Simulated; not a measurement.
# CaO (Fm-3m):Ca_i (8-fold void), thermodynamic levels from a 54-atom cell, part 2 of 2

Charge states of Ca_i (8-fold void) in CaO (Fm-3m), set against the band edges. Model: a cell of 54 host atoms with 1 Ca put in.

Place-levels on r2SCAN runs: charge-transition levels and formation energies with image-charge correction and potential alignment at the atomic sites; PAW set soft_1.

So far. Step 3 (Levels against the band edges, r2SCAN): The host's formation energy from the elements is -3.216 eV per atom; it sets how far the chemical potentials can move.

## (3) Levels against the band edges, r2SCAN (continued)

The charge transition levels (eV, zero at the valence-band top of the host):

```tsv
	conduction bottom	valence top
Ca_i (8-fold void)	4.20	0.00
```

```tsv
	level	energy (eV)
Ca_i (8-fold void)	(+2/+1)	3.96
Ca_i (8-fold void)	(+1/0)	4.15
Ca_i (8-fold void)	(0/−1)	4.22
```

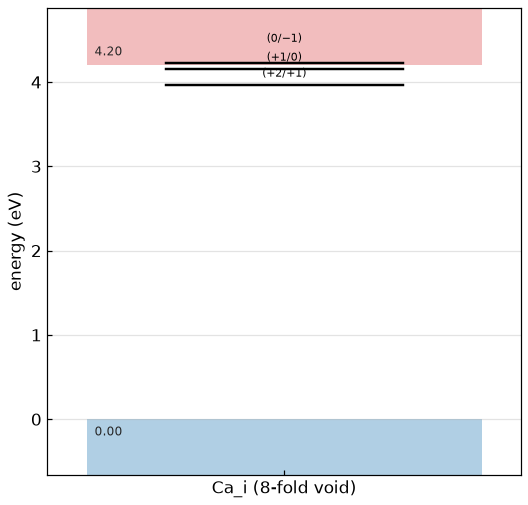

Charge transition levels. Shaded: valence and conduction bands.

## (4) Effect of the sampling

The relaxations' own energies give the levels at their sampling, for comparison.

levels.relax_mesh.yaml

```yaml
host:
  run: host.relax.run
states: [qm1_M1.relax.run, q0.relax.run, qp1_M1.relax.run, qp2.relax.run, q0_M2.relax.run]
chemical_potentials:
  Ca:
    energy: -1821.671293
    dataset: <sha256 of the dataset>
```

Launch:

```sh
dft place-levels levels.relax_mesh.yaml -- --threads 8 --pin off --max-ram 15073MiB
```

The log of the run:

```text
(+2/+1) 4.008 eV above the valence edge, 0.175 eV under the conduction edge
(+1/0) 4.181 eV above the valence edge, 0.002 eV under the conduction edge
[...]
formation energy of charge +2: -0.086 eV with the Fermi level at the valence edge
formation energy of charge +1: +3.922 eV with the Fermi level at the valence edge
formation energy of charge 0: +8.103 eV with the Fermi level at the valence edge
formation energy of charge -1: +12.376 eV with the Fermi level at the valence edge
  edges by r2scan, gap 4.183 eV; the host is sampled to repeats of 10.17 Å
[... the lines on each state left out ...]
```

It took 0.33 s on 8 threads of Arm Neoverse N1, shared host.

Levels between neighbouring charges, in eV above the valence top:

```tsv
	gap (eV)	(+2/+1)	(+1/0)	(0/−1)
one point at (¼, ¼, ¼)	4.18	4.01	4.18	4.27
a 2×2×2 shifted mesh	4.20	3.96	4.15	4.22
```

Going from one point at (¼, ¼, ¼) to a 2×2×2 shifted mesh moves the levels that carry no band-filling term by up to 0.04 eV and formation energies against the elements by up to 0.09 eV; band-filling terms, which differ between samplings, are in these energies.

## (5) Another choice

In this try the input is made faulty on purpose, to show what that does.

Another version of the file is tried.

levels.try0.yaml is levels.point.yaml with these lines changed:

```diff
+defect_position:
+  qm1_M1.point.run: [0.3333, 0.0, 0.0]
+  qp1_M1.point.run: [0.5833, 0.25, 0.25]
+  qp2.point.run: [0.3333, 0.0, 0.0]
```

Launch:

```sh
dft place-levels levels.try0.yaml -- --threads 8 --pin off --max-ram 15073MiB
```

The log of the run:

```text
Error: states: the alignment at the far atoms does not stand for every charged run (states[0] (qm1_M1.point.run): no potential alignment: what the cell's atoms and the host's sites leave over but for strayed atoms and the sites that these left (strays [...]
```

The job ended after 0.92 s (8 threads of Arm Neoverse N1, shared host).

The change: the charge placed away from the defect.

No levels were formed: the file was rejected.

## (6) A changed set-up

In this try the input is made faulty on purpose, to show what that does.

Another version of the file is tried.

levels.try1.yaml is levels.point.yaml with these lines changed:

```diff
-  Ca:
-    energy: -1821.671293
-    dataset: <sha256 of the dataset>
+  Ca: -1821.671293
```

Launch:

```sh
dft place-levels levels.try1.yaml -- --threads 8 --pin off --max-ram 15073MiB
```

The log of the run:

```text
Error: YAML parse error: error: line 11 column 3: chemical_potentials.Ca: expected a mapping of `energy` and `dataset` (the content sha256 that the runs behind the energy print of the element's pseudopotential file), got a number
  --> <input>:11:3
   |
 9 |   q0_M2.point.run: q0_M2.relax.run
10 | chemical_potentials:
11 |   Ca: -1821.671293
   |   ^ chemical_potentials.Ca: expected a mapping of `energy` and `dataset` (the content sha256 that the runs behind the energy print of the element's pseudopotential file), got a number
12 | epsilon: 3.85
13 | static_epsilon: 16.67
   |
```

The job ended after 0.01 s (8 threads of Arm Neoverse N1, shared host).

The change: chemical potentials as bare numbers.

The command refused this file.

## (7) Results

| Item | Value |
| --- | --- |
| gap of the host | 4.20 eV (r2SCAN) |
| level (plus 2/plus 1) | 3.96 eV above the valence top |
| level (plus 1/0) | 4.15 eV above the valence top |
| level (0/minus 1) | 4.22 eV above the valence top, past the conduction bottom (4.56 eV above the valence top without the band-filling term) |
| lowest of the charges placed, just above the valence top (0.02 eV) | +2 |
| lowest of the charges placed, just below the conduction bottom (0.02 eV) | 0 |
| lowest formation energy at mid-gap of the charges run, Ca-rich | 4.14 eV |
| lowest formation energy at mid-gap of the charges run, O-rich | 10.58 eV |
| standing of these levels | doubtful, see below |

In words: Of the charges placed (−1, 0, +1 and +2), the lowest changes at 3.96 eV (+2/+1) and 4.15 eV (+1/0) above the valence top, in a gap of 4.20 eV. A neutral run at a charged structure lies 0.06 eV below the neutral state placed. Unless it holds a band carrier, charge 0 isn't at its lowest here, and with that energy the steps would read (+1/0) 4.10 eV and (0/−1) 4.28 eV, which can change which charges are lowest. (+2/+1) and (+1/0) lie nearer to a band edge than the share of the finite-size correction in them (0.79 and 0.63 eV), and that correction holds for a localised charge alone. (+1/0) lies 0.04 eV from a band edge, less than the doubt on such levels. Charges above +2 were not placed, so these runs say nothing of levels that involve them. States placed: +2 at 0 μB; +1 at 1 μB; 0 at 0 μB and 2 μB; −1 at 1 μB. Other spin states or structures, where not listed, weren't placed. The program finds carriers beyond a band edge of the host and adds a band-filling term at charge −1 (-0.34 eV); steps to such a charge show no bound level, and a defect level inside a band would be read the same way. Going from one point at (¼, ¼, ¼) to a 2×2×2 shifted mesh moves the levels that carry no band-filling term by up to 0.04 eV and formation energies against the elements by up to 0.09 eV; band-filling terms, which differ between samplings, are in these energies. The program doubts the alignment of potentials for at least one state, a sign that the cell is small. Keep in mind: r2SCAN makes the gap too small and tends to spread out bound carriers; where a gas molecule sets a chemical potential or the host's formation energy, its binding is uncorrected; force components of up to 0.20 eV/Å remain in a run at the final settings.

[Logs are printed without paths, hosts, clocks, repeated set-up lines and the standing remarks that a program may print on its own settings, such as how far it seeks lower states.]

[Hosts, paths, dates, database ids (printed as entryN), source tags and the programs' standing remarks are cut or masked in the printed files.]

[Where a table of states has a column of steps, it counts the stored structures, which are thinned; the runs took as many ionic steps or more.]

[A defect's name tells the site on which it was built; relaxed atoms can leave that site.]

[For some hosts the program warned that the k-mesh of the response run may be too coarse for force constants and the static dielectric constant; such warnings are not shown here.]
